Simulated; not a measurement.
# FeO: which moments are parallel?

FeO (space group P1̄, No. 2). Collinear spins, PBEsol+U. Arrows show the moments; their direction in space is only a way to draw them. Other atoms are drawn small. Thin lines mark a cell that repeats in the calculation.

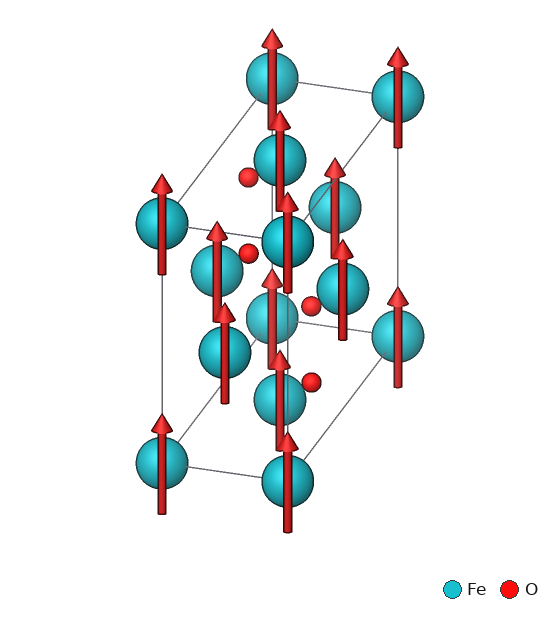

The Fe atoms carry 3.41 to 3.47 μB each, as the program attributes them to the atoms. Weaker moments, up to 0.20 μB on O, have no arrow. All Fe moments point the same way: the order is ferromagnetic. One run doesn't tell whether another order has a lower energy.

Cost of the run (SCF, PBEsol+U, spin-polarised, FeO, 8 atoms, k-mesh 10×6×6, cutoff 420 eV): 83 s of wall time on 4 threads of Arm Neoverse V1, shared host.
